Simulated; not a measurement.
**ScAl: 7 runs along one coordinate**

System: ScAl (P4mm, 2 atoms in the cell).
Method: DFT r2SCAN, scalar-relativistic, plane waves, PAW, no spin polarisation.

The 7 runs differ only in the geometry, by a shift of atoms along one path in a fixed cell. The shift s is measured from run 4: Al2 moves along the Cartesian direction (1.00, 0.00, 0.00), and Sc1 with it in fixed proportion. The structure derives from a Materials Project entry.

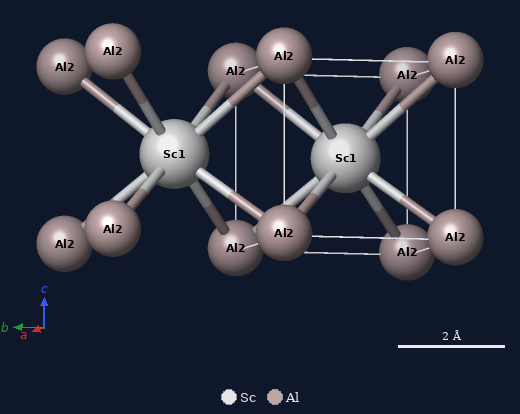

Figure 1. The structure of run 4 (ball-and-stick view of the cell of the calculation, set on other vectors, repeated 1 × 2 × 1, seen at an oblique angle; atoms are numbered from 1 in the order of the input). An atom can appear more than once, as a periodic image.

### Input of run 4
```yaml
crystal:
  lattice:
    - [3.3690951253, 0.0, 0.0]
    - [0.0, 3.3690951253, 0.0]
    - [0.0, 0.0, 3.3690951253]
  atoms:
    - { symbol: Sc, position: [0.491092893, 0.5, 0.5] }
    - { symbol: Al, position: [0.0148407801, 0.0, 0.0] }
basis:
  ecutwfc: 500
kpoints:
  mp_grid: { grid: [18, 18, 18] }
hamiltonian:
  xc: r2scan
scf:
  occupations: { method: gaussian, width: 0.15 }
output:
  forces: true
  stress: true
  eigenvalues: true
```

Command:
```bash
dft run input.yaml --threads 2 --pin off --max-ram 5120MiB --backend cpu --events-out ev --progress --plain --runs-dir out
```

Run 6 differs from it as follows:
```diff
-    - { symbol: Sc, position: [0.491092893, 0.5, 0.5] }
-    - { symbol: Al, position: [0.0148407801, 0.0, 0.0] }
+    - { symbol: Sc, position: [0.4732786789, 0.5, 0.5] }
+    - { symbol: Al, position: [0.0445223404, 0.0, 0.0] }
```

### Results, with one run withheld

```tsv
run	shift s of Al2 (Å)	free energy per atom, from the lowest run given (meV)	pressure (GPa)	force along the path (eV/Å)
1	−0.2500	134.44	2.86	2.707
2	−0.1500	32.20	0.79	1.372
3	−0.0250	0.00	0.12	−0.344
4	0.0000	6.45	0.26	−0.688
5	0.0250	17.19	0.48	−1.030
6	0.1000	?	?	?
7	0.1250	102.64	2.23	−2.380
```

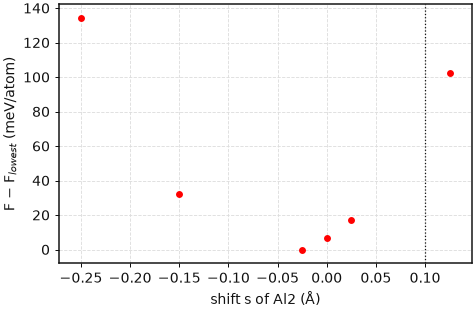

Figure 2. Free energy per atom of the runs given; the dotted line marks run 6.

Fit the runs given and predict run 6.

A cubic polynomial in the coordinate, fitted to the 6 runs given, misses them by at most 0.07 meV per atom. With x = s + 0.0458, it reads F = −1.9847 + 27.728 x + 3416.8 x² + 44.532 x³ (meV per atom). At run 6 it gives 74.83 meV per atom, and the run itself gives 74.97. The slope of the fit gives a force −dF/ds of −2.054 eV/Å along the path (summed over the atoms that move), and the printed forces give −2.047 eV/Å. The fit has its minimum at s = −0.0499 Å.

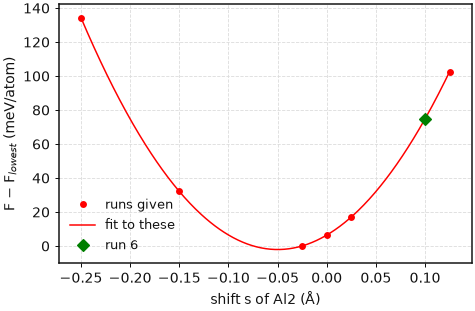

Figure 3. The fit and the withheld run.

### Output, shortened to warnings, some set-up lines, iterations and results (run 6)
```
Basis set: ecut = 500 eV, 949 PW (Γ), exchange–correlation on 100×100×100 points (64 copies of the dense FFT grid, shifted against one another)
Symmetry: 8 space group operations
k-points: 550 of 5832 (time reversal used)
Initial density: superposition of atomic densities (neutral atoms: chi_scale 0, normalization atom), corrected by the library's trained network
[...]
SCF iter   1: F=—  HF=-2681.780705 eV  |F-HF|=—  |Δ(HF+E_count)|=         —  Δρ=7.74e-3  dr2=1.98e-2  dr2_τ=9.58e-3  ethr=1.77e-3  ⟨swp⟩=5.0  Hψ=32127  notcnv=0
SCF iter   2: F=—  HF=-2681.815516 eV  |F-HF|=—  |Δ(HF+E_count)|=   3.48e-2  Δρ=3.54e-3  dr2=4.34e-3  dr2_τ=1.77e-4  ethr=1.41e-4  ⟨swp⟩=2.5  Hψ=15817  notcnv=0
SCF iter   3: F=—  HF=-2681.814825 eV  |F-HF|=—  |Δ(HF+E_count)|=   6.90e-4  Δρ=6.67e-4  dr2=1.78e-4  dr2_τ=1.27e-5  ethr=3.10e-5  ⟨swp⟩=2.7  Hψ=9359  notcnv=0
SCF iter   4: F=—  HF=-2681.814855 eV  |F-HF|=—  |Δ(HF+E_count)|=   2.95e-5  Δρ=2.11e-4  dr2=2.47e-5  dr2_τ=1.31e-6  ethr=1.27e-6  ⟨swp⟩=2.2  Hψ=9445  notcnv=0
SCF iter   5: F=—  HF=-2681.814851 eV  |F-HF|=—  |Δ(HF+E_count)|=   3.98e-6  Δρ=3.85e-5  dr2=3.03e-7  dr2_τ=3.39e-8  ethr=1.76e-7  ⟨swp⟩=2.5  Hψ=8827  notcnv=0
SCF iter   6: F=-2681.814851 eV  HF=-2681.814851 eV  |F-HF|=1.77e-10  |Δ(HF+E_count)|=   3.83e-7  Δρ=6.08e-6  dr2=8.31e-9  dr2_τ=1.61e-9  ethr=7.14e-10  ⟨swp⟩=5.0  Hψ=26592  …
SCF 1 converged in 6 iterations: F = -2681.814851 eV  dr2 = 8.31e-9
SCF converged after 6 iterations
Free energy (F): -2681.814851 eV
Harris-Foulkes:  -2681.814851 eV  (|F-HF|=1.77e-10)
Internal energy: -2681.806786 eV  (E = F + TS)
E sigma→0 (E₀):  -2681.810819 eV
Entropy (-TS):   -0.008066 eV (-4.033 meV/atom)
Fermi energy:    9.709613 eV
--- Per-component energies (eV) ---
  E_band       = -162.846604
  E_kinetic    = 285.357586
  E_local      = -916.146035  (includes V_loc(G=0)·N_el)
  E_nonlocal   = 92.070120
  E_hartree    = 332.214380
  E_xc         = -137.543492
  E_vxc        = -173.443722  (∫ρ·V_xc dr)
  E_paw        = -1437.593024  (= ΣΔE_a)
  E_vpaw       = -125.542823  (= ΣTr[D̂ρ^β])
  E_aug_tail   = 0.000004  (compensation charges beyond the density's cutoff)
  E_vtau       = 10.429747  (kinetic-family band-sum trace: ∫τ·v_τ [+ j·A + Jᵃ·Aᵃ] dr)
  E_ewald      = -899.867725
  E_core_change = -0.298600  (= ΣΔE_core)
  E_smearing   = -0.008066  (= −TS)
  E_closure    = 0.000000  (closes the sum)
  Σ components = -2681.814851   (vs F -2681.814851, Δ=0.00e0)
--- Forces (eV/Å), atoms counted from 1 ---
  atom   1  Sc     1.27946040     0.00000000     0.00000000
  atom   2  Al    -1.27954889    -0.00000000     0.00000000
  max |Σ_I F_I| component: 8.85e-5 eV/Å
--- Stress (GPa, compression-positive) ---
        0.971573       0.000000       0.000000
        0.000000       2.010584       0.000000
        0.000000       0.000000       2.010584
  P = ⅓ Tr σ = 1.6642 GPa (16.642 kbar)
```

Run times: 7 timed runs behind this (r2SCAN single point; inputs of 2 atoms) needed 18 to 26 s of wall time each (median 21 s), on 2 threads of virtual AMD Turin (Zen 5). The hosts were shared with other jobs. The program was a development build.
